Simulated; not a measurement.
Molecular dynamics, with input and output: C2H9FGaP (part 1 of 2)

System: C2H9FGaP, SMILES [CH3][Ga-]([CH3])([F])[PH3+].
Method: RKS r2SCAN-d3bj/6-31G*.

The geometry comes from this level: PBE0-D4/def2-TZVP. Figures and captions count atoms from 1; the log counts them from 0 in places.

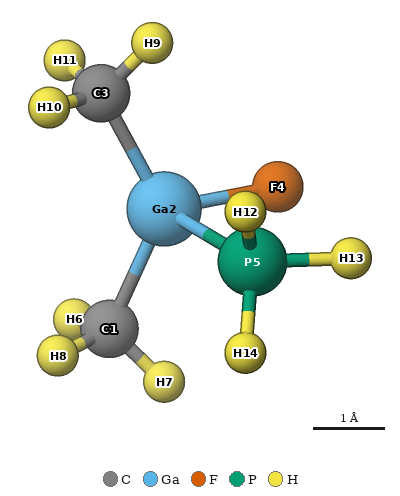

*The input geometry (ball-and-stick view, seen at a tilt; atoms are numbered from 1 in the order of the input). Sticks mark near contacts.*

Bond lengths as drawn: C–Ga 1.97 Å, C–H 1.09 Å, F–Ga 1.80 Å, Ga–P 2.65 Å and H–P 1.41 Å.

### The input
```yaml
crystal:
  periodic: [false, false, false]
  atoms:
    - {symbol: C, position_ang: [-1.703029, 1.190755, -0.306050]}
    - {symbol: Ga, position_ang: [0.160357, 0.709206, 0.108381]}
    - {symbol: C, position_ang: [0.988756, 0.267668, 1.838751]}
    - {symbol: F, position_ang: [1.334725, 1.401054, -1.065993]}
    - {symbol: P, position_ang: [0.400852, -1.592749, -1.190932]}
    - {symbol: H, position_ang: [-1.935442, 2.173029, 0.112969]}
    - {symbol: H, position_ang: [-1.858247, 1.242965, -1.385149]}
    - {symbol: H, position_ang: [-2.409919, 0.473256, 0.116897]}
    - {symbol: H, position_ang: [2.013598, -0.080564, 1.698470]}
    - {symbol: H, position_ang: [0.425779, -0.501105, 2.372986]}
    - {symbol: H, position_ang: [1.021619, 1.156964, 2.473198]}
    - {symbol: H, position_ang: [0.972368, -2.744843, -0.607755]}
    - {symbol: H, position_ang: [1.257099, -1.490449, -2.305058]}
    - {symbol: H, position_ang: [-0.681617, -2.234486, -1.831813]}
basis:
  gaussian: {orbitals: "6-31G*"}
hamiltonian: {xc: {name: r2SCAN}, dispersion: d3bj}
md: {timestep: 1 fs, n_steps: 20, ensemble: nvt_nose_hoover, temperature: 1500, initial_velocities: maxwell_boltzmann, seed: 2}
```

Machine: 4 threads of Intel Xeon @ 2.50GHz, 15 GiB of memory available, shared host.

Command:
```bash
dft run in.yaml --threads 4 --pin off --events-out ev --progress --plain --max-ram 11315MiB
```

### Output
```
Warning: the engine holds no damping parameters fitted to this dispersion correction and functional, so the run takes those fitted to r2scan beside the three-body term, which d3bj leaves out (hamiltonian.dispersion, under Limitations)
Functional definition: r2SCAN
  name "r2SCAN"
  cite "Furness, Kaplan, Ning, Perdew & Sun, J. Phys. Chem. Lett. 11, 8208 (2020) doi:10.1021/acs.jpclett.0c02405"
  cite "Furness, Kaplan, Ning, Perdew & Sun, J. Phys. Chem. Lett. 11, 9248 (2020) doi:10.1021/acs.jpclett.0c03077"
  parent r2scan
  parameter k0 = 0.174
  parameter k1 = 0.065
  parameter a1 = 4.9479
  exchange = r2scan_x(k0 = k0, k1 = k1, a1 = a1)
  correlation = r2scan_c
1472 factors; their error is unknown
mean field evaluation 1: about -66582.1275 eV, gradient 7.6e1 eV
mean field evaluation 2: about -66564.8942 eV, gradient 1.2e2 eV
mean field evaluation 4: about -66593.9778 eV, gradient 6.1e0 eV
mean field evaluation 8: about -66594.0571 eV, gradient 4.2e-1 eV
mean field evaluation 16: about -66593.9997 eV, gradient 4.9e-4 eV
mean field -66593.99968641 eV, -2447.2843494415 hartree, gradient 1.3e-5 eV, S^2 0.000000; 0 other end points of the search recorded, 0 dependent functions left out
the calculation of the forces begins
reference -66593.99970529 eV, -2447.2843501350 hartree; 38, 38 occupied and 79, 79 virtual orbitals, 1472 factors
md step     0: t =     0.00 fs  T =  1500.0 K  F+E_penalty+E_count = -66594.08699604 eV  E_kin = 2.326680 eV  conserved = -66591.76031606 eV  (30 SCF iters)
these checks for a lower state are left out or cut short: starts, cluster_reference, orbital_swaps, neighbouring_geometries, increment
1472 factors; their error is unknown
mean field -66593.82906101 eV, -2447.2780790737 hartree, gradient 7.9e-6 eV, S^2 0.000000; 0 other end points of the search recorded, 0 dependent functions left out
[... from here on the field's lines of each further geometry are left out, up to the last ...]
md step     1: t =     1.00 fs  T =  1394.9 K  F+E_penalty+E_count = -66593.91624302 eV  E_kin = 2.163609 eV  conserved = -66591.75263751 eV  (30 SCF iters, 3 dispersion substeps)
md step     2: t =     2.00 fs  T =  1168.2 K  F+E_penalty+E_count = -66593.54968136 eV  E_kin = 1.812051 eV  conserved = -66591.73766835 eV  (30 SCF iters, 3 dispersion substeps)
md step     3: t =     3.00 fs  T =   944.3 K  F+E_penalty+E_count = -66593.19998240 eV  E_kin = 1.464787 eV  conserved = -66591.73533220 eV  (30 SCF iters, 3 dispersion substeps)
md step     4: t =     4.00 fs  T =   763.4 K  F+E_penalty+E_count = -66592.92079000 eV  E_kin = 1.184074 eV  conserved = -66591.73702878 eV  (31 SCF iters, 3 dispersion substeps)
md step     5: t =     5.00 fs  T =   618.5 K  F+E_penalty+E_count = -66592.69290764 eV  E_kin = 0.959310 eV  conserved = -66591.73415751 eV  (29 SCF iters, 3 dispersion substeps)
md step     6: t =     6.00 fs  T =   526.3 K  F+E_penalty+E_count = -66592.54763361 eV  E_kin = 0.816407 eV  conserved = -66591.73209495 eV  (29 SCF iters, 3 dispersion substeps)
md step     7: t =     7.00 fs  T =   502.4 K  F+E_penalty+E_count = -66592.51121937 eV  E_kin = 0.779265 eV  conserved = -66591.73320371 eV  (31 SCF iters, 3 dispersion substeps)
md step     8: t =     8.00 fs  T =   539.5 K  F+E_penalty+E_count = -66592.56989223 eV  E_kin = 0.836866 eV  conserved = -66591.73477075 eV  (30 SCF iters, 3 dispersion substeps)
md step     9: t =     9.00 fs  T =   625.3 K  F+E_penalty+E_count = -66592.70310717 eV  E_kin = 0.969903 eV  conserved = -66591.73561807 eV  (31 SCF iters, 3 dispersion substeps)
md step    10: t =    10.00 fs  T =   746.6 K  F+E_penalty+E_count = -66592.89453422 eV  E_kin = 1.158006 eV  conserved = -66591.73985521 eV  (30 SCF iters, 3 dispersion substeps)
md step    11: t =    11.00 fs  T =   860.3 K  F+E_penalty+E_count = -66593.07781822 eV  E_kin = 1.334399 eV  conserved = -66591.74794178 eV  (30 SCF iters, 3 dispersion substeps)
md step    12: t =    12.00 fs  T =   901.6 K  F+E_penalty+E_count = -66593.14193438 eV  E_kin = 1.398421 eV  conserved = -66591.74946385 eV  (30 SCF iters, 3 dispersion substeps)
md step    13: t =    13.00 fs  T =   862.3 K  F+E_penalty+E_count = -66593.07188663 eV  E_kin = 1.337501 eV  conserved = -66591.74187733 eV  (29 SCF iters, 3 dispersion substeps)
md step    14: t =    14.00 fs  T =   796.7 K  F+E_penalty+E_count = -66592.96716133 eV  E_kin = 1.235724 eV  conserved = -66591.74049044 eV  (30 SCF iters, 3 dispersion substeps)
md step    15: t =    15.00 fs  T =   724.0 K  F+E_penalty+E_count = -66592.85396139 eV  E_kin = 1.122964 eV  conserved = -66591.74159387 eV  (30 SCF iters, 3 dispersion substeps)
md step    16: t =    16.00 fs  T =   641.0 K  F+E_penalty+E_count = -66592.71932202 eV  E_kin = 0.994329 eV  conserved = -66591.73708561 eV  (31 SCF iters, 3 dispersion substeps)
md step    17: t =    17.00 fs  T =   581.0 K  F+E_penalty+E_count = -66592.62009611 eV  E_kin = 0.901172 eV  conserved = -66591.73246740 eV  (29 SCF iters, 3 dispersion substeps)
md step    18: t =    18.00 fs  T =   584.7 K  F+E_penalty+E_count = -66592.62292753 eV  E_kin = 0.907015 eV  conserved = -66591.73095270 eV  (30 SCF iters, 3 dispersion substeps)
md step    19: t =    19.00 fs  T =   668.7 K  F+E_penalty+E_count = -66592.75226171 eV  E_kin = 1.037200 eV  conserved = -66591.73183318 eV  (31 SCF iters, 3 dispersion substeps)
the calculation of the forces begins
reference -66592.90316412 eV, -2447.2440529905 hartree; 38, 38 occupied and 79, 79 virtual orbitals, 1472 factors
1472 factors; their error is unknown
mean field evaluation 192: about -66592.9594 eV, gradient 1.0e-1 eV
mean field -66592.90314511 eV, -2447.2440522918 hartree, gradient 1.0e-5 eV, S^2 0.000000; 1 other end points of the search recorded, 0 dependent functions left out
the calculation of the forces begins
reference -66592.90316412 eV, -2447.2440529905 hartree; 38, 38 occupied and 79, 79 virtual orbitals, 1472 factors
md step    20: t =    20.00 fs  T =   820.1 K  F+E_penalty+E_count = -66592.99005441 eV  E_kin = 1.272076 eV  conserved = -66591.73693767 eV  (30 SCF iters, 3 dispersion substeps)
```

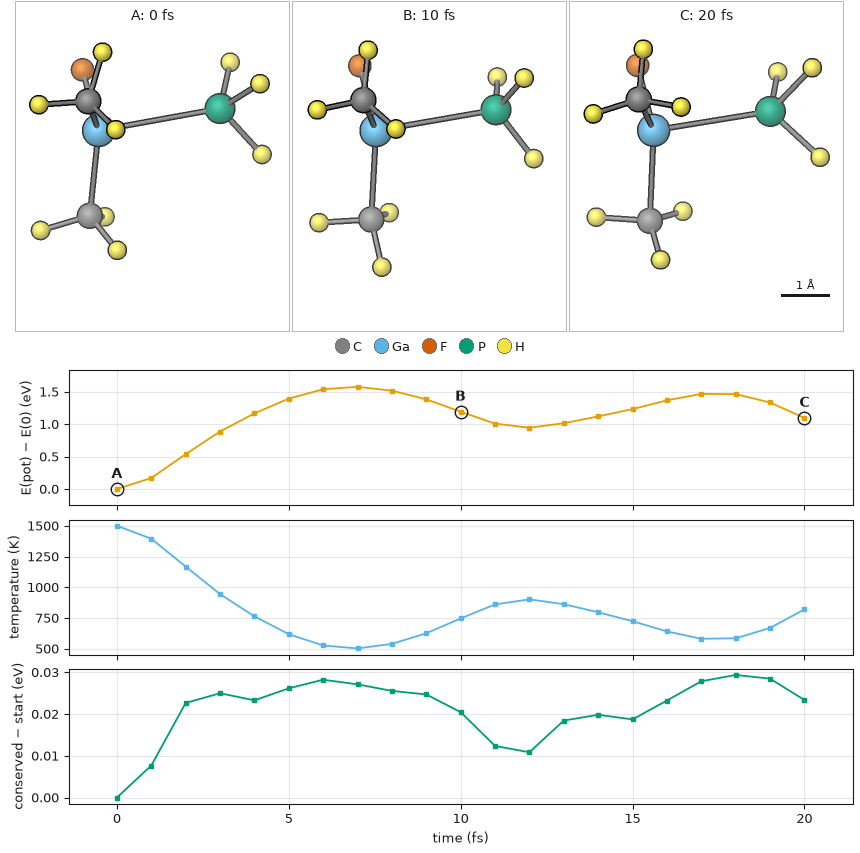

*Frames of the molecular dynamics (ball-and-stick, seen at a tilt) above the curves, on which the letters mark them.*

The trajectory kept here has 21 frames over 20 fs. The temperature starts at 1500 K, ranges from 502 to 1500 K and averages 744 K over the second half. The potential energy ends 1.097 eV above its first value. The conserved quantity stays within 0.029 eV. After an unweighted best fit of the last frame on the first, the root-mean-square displacement is 0.33 Å.

```
Total energy: -66592.99007342 eV, -2447.2472468483 hartree
Atom 0 at    -1.822805     1.106835    -0.416409 Å, force     3.569182     1.956724     0.247691 eV/Å
Atom 1 at     0.166039     0.678855     0.133992 Å, force     0.339470     0.641450    -0.500703 eV/Å
Atom 2 at     1.030539     0.328689     1.903512 Å, force     0.361631    -0.930070    -0.920831 eV/Å
Atom 3 at     1.428750     1.383486    -1.107047 Å, force    -1.364849    -0.656474     1.118956 eV/Å
Atom 4 at     0.342593    -1.502048    -1.193675 Å, force     1.471833    -1.572734    -0.542573 eV/Å
Atom 5 at    -1.692530     2.259136    -0.288501 Å, force    -0.853024    -1.837081    -0.795918 eV/Å
Atom 6 at    -1.752471     0.713207    -1.434735 Å, force    -0.696462     0.611485    -0.146869 eV/Å
Atom 7 at    -2.599914     0.711453     0.184964 Å, force    -0.766722    -0.490781     0.627873 eV/Å
Atom 8 at     2.095775     0.159105     1.868725 Å, force     1.024872     1.039039    -0.682539 eV/Å
Atom 9 at     0.868625    -0.716877     2.193477 Å, force    -1.449955     0.203163     0.669829 eV/Å
Atom 10 at     0.831089     1.116741     2.620545 Å, force    -0.332646    -0.242712     0.523209 eV/Å
Atom 11 at     1.271393    -2.605133    -0.941891 Å, force    -0.432658     0.748740     0.391299 eV/Å
Atom 12 at     1.041471    -1.277513    -2.452734 Å, force    -1.065103    -0.043487     0.414688 eV/Å
Atom 13 at    -0.703827    -2.449086    -1.475213 Å, force     0.194432     0.572738    -0.404111 eV/Å
Dipole moment:    -0.284020    -0.843957    -0.008681 e Å
```

### Trajectory as extended XYZ (Å, eV, eV/Å), 21 frames, from step=0 to step=20
```
14
Properties=species:S:1:pos:R:3:forces:R:3 step=0 time_fs=0.0 energy=-66594.08700 temperature=1500.0
C    -1.7030    1.1908   -0.3060    0.1470  -0.0530   0.0446
Ga    0.1604    0.7092    0.1084    0.1160   0.1356  -0.0881
C     0.9888    0.2677    1.8388   -0.0828   0.0256  -0.1375
F     1.3347    1.4011   -1.0660   -0.0891  -0.0038   0.1141
P     0.4009   -1.5927   -1.1909   -0.0599   0.1096   0.1168
H    -1.9354    2.1730    0.1130   -0.0106   0.1301   0.0571
H    -1.8582    1.2430   -1.3851   -0.0221   0.0001  -0.1529
H    -2.4099    0.4733    0.1169   -0.0922  -0.1058   0.0530
H     2.0136   -0.0806    1.6985    0.1421  -0.0561  -0.0222
H     0.4258   -0.5011    2.3730   -0.0766  -0.1118   0.0654
H     1.0216    1.1570    2.4732    0.0000   0.1259   0.0664
H     0.9724   -2.7448   -0.6078    0.0346  -0.0943  -0.0091
H     1.2571   -1.4904   -2.3051    0.0278  -0.0240  -0.0501
H    -0.6816   -2.2345   -1.8318   -0.0342  -0.0781  -0.0574
14
Properties=species:S:1:pos:R:3:forces:R:3 step=1 time_fs=1.0 energy=-66593.91624 temperature=1394.9
C    -1.7078    1.1825   -0.3026   -0.2349  -1.7649  -0.6975
Ga    0.1605    0.7074    0.1101    0.1360   0.1592  -0.1597
C     0.9939    0.2638    1.8444    0.1988   1.0693  -0.3662
F     1.3443    1.4021   -1.0723   -0.2897  -0.0862   0.2941
P     0.3987   -1.5914   -1.1906    0.0268   0.5530  -0.6672
H    -1.9146    2.1517    0.0368   -0.3610   1.7165   0.9196
H    -1.8698    1.2490   -1.3815    0.1648  -0.1814  -0.2637
H    -2.4991    0.4966    0.0827    0.5991   0.3070   0.0068
H     2.0406   -0.0138    1.6652   -0.1917  -0.3760   0.2544
H     0.3972   -0.4523    2.3765   -0.0643  -0.9870   0.2331
H     1.0057    1.1319    2.5184    0.0583   0.2170  -0.2538
H     0.9868   -2.7056   -0.5684    0.0937  -0.3060  -0.1543
H     1.2371   -1.4423   -2.3608   -0.3288  -0.2240   0.6868
H    -0.7037   -2.2123   -1.8430    0.1928  -0.0965   0.1676
14
Properties=species:S:1:pos:R:3:forces:R:3 step=2 time_fs=2.0 energy=-66593.54968 temperature=1168.2
C    -1.7128    1.1729   -0.2997   -0.7771  -2.7231  -1.1440
Ga    0.1606    0.7056    0.1118    0.1563   0.1898  -0.2264
C     0.9991    0.2609    1.8498    0.4229   1.8196  -0.4451
F     1.3537    1.4032   -1.0784   -0.4730  -0.1631   0.4582
P     0.3966   -1.5900   -1.1905    0.0235   0.9321  -1.2396
H    -1.8971    2.1468   -0.0306   -0.5209   2.6537   1.3743
H    -1.8797    1.2533   -1.3805    0.3395  -0.3830  -0.3225
H    -2.5825    0.5228    0.0485    1.2555   0.6160   0.0254
H     2.0658    0.0493    1.6343   -0.5812  -0.6526   0.5292
H     0.3680   -0.4130    2.3822    0.0432  -1.5746   0.2557
H     0.9903    1.1089    2.5613    0.1334   0.2776  -0.5697
H     1.0021   -2.6692   -0.5304    0.1180  -0.4464  -0.3029
H     1.2139   -1.3962   -2.4100   -0.5260  -0.4152   1.2445
H    -0.7239   -2.1911   -1.8526    0.3860  -0.1309   0.3629
14
Properties=species:S:1:pos:R:3:forces:R:3 step=3 time_fs=3.0 energy=-66593.19998 temperature=944.3
C    -1.7184    1.1610   -0.2977   -1.4054  -2.0148  -1.2334
Ga    0.1607    0.7039    0.1135    0.1728   0.2219  -0.2852
C     1.0048    0.2594    1.8549    0.3307   2.1468  -0.3020
F     1.3628    1.4041   -1.0843   -0.6395  -0.2346   0.6053
P     0.3944   -1.5882   -1.1908   -0.0173   1.2133  -1.5363
H    -1.8847    2.1673   -0.0848   -0.3823   2.0785   1.3223
H    -1.8864    1.2540   -1.3825    0.4848  -0.5606  -0.3163
H    -2.6539    0.5549    0.0146    1.7169   0.7273   0.1312
H     2.0854    0.1062    1.6085   -0.8749  -0.8977   0.7577
H     0.3392   -0.3887    2.3904    0.3697  -1.7486   0.0523
H     0.9761    1.0885    2.5986    0.2076   0.3297  -0.8251
H     1.0185   -2.6371   -0.4954    0.0984  -0.4997  -0.4655
H     1.1856   -1.3542   -2.4473   -0.5720  -0.5721   1.5879
H    -0.7404   -2.1711   -1.8587    0.5104  -0.1895   0.5073
14
Properties=species:S:1:pos:R:3:forces:R:3 step=4 time_fs=4.0 energy=-66592.92079 temperature=763.4
C    -1.7252    1.1475   -0.2967   -1.8562  -0.2238  -1.2631
Ga    0.1609    0.7021    0.1151    0.1775   0.2528  -0.3333
C     1.0106    0.2596    1.8597   -0.1012   2.1236  -0.0149
F     1.3717    1.4050   -1.0899   -0.7900  -0.3013   0.7351
P     0.3923   -1.5861   -1.1916   -0.0545   1.3956  -1.5571
H    -1.8759    2.2077   -0.1264   -0.1206   0.5346   1.0791
H    -1.8885    1.2493   -1.3875    0.5914  -0.6761  -0.2433
H    -2.7088    0.5941   -0.0181    1.9141   0.6428   0.3024
H     2.0966    0.1545    1.5900   -0.9748  -1.1040   0.9024
H     0.3140   -0.3812    2.3991    0.8610  -1.5983  -0.2985
H     0.9640    1.0713    2.6281    0.2602   0.3858  -0.9820
H     1.0359   -2.6099   -0.4648    0.0406  -0.4775  -0.6405
H     1.1519   -1.3176   -2.4694   -0.4946  -0.6806   1.7234
H    -0.7520   -2.1529   -1.8599    0.5471  -0.2736   0.5902
14
Properties=species:S:1:pos:R:3:forces:R:3 step=5 time_fs=5.0 energy=-66592.69291 temperature=618.5
C    -1.7334    1.1339   -0.2967   -1.8933   1.5400  -1.4137
Ga    0.1611    0.7004    0.1167    0.1630   0.2804  -0.3708
C     1.0164    0.2616    1.8645   -0.7222   1.8982   0.2635
F     1.3801    1.4057   -1.0951   -0.9247  -0.3634   0.8478
P     0.3902   -1.5835   -1.1929   -0.0818   1.4955  -1.3197
H    -1.8683    2.2532   -0.1576    0.0761  -0.9115   0.8759
H    -1.8849    1.2381   -1.3949    0.6533  -0.7187  -0.1283
H    -2.7455    0.6393   -0.0479    1.8137   0.3975   0.5133
H     2.0986    0.1923    1.5800   -0.8473  -1.2583   0.9441
H     0.2970   -0.3889    2.4049    1.3478  -1.2947  -0.6433
H     0.9544    1.0578    2.6482    0.2761   0.4546  -1.0202
H     1.0536   -2.5871   -0.4404   -0.0379  -0.4089  -0.8122
H     1.1135   -1.2875   -2.4750   -0.3134  -0.7307   1.6541
H    -0.7584   -2.1373   -1.8555    0.4906  -0.3800   0.6095
```

Time and hardware: the run behind this (14 atoms in its input) took 56 s on 4 threads of Intel Xeon Platinum 8259CL. The machine was shared, so the time is rough. The program was a development build.
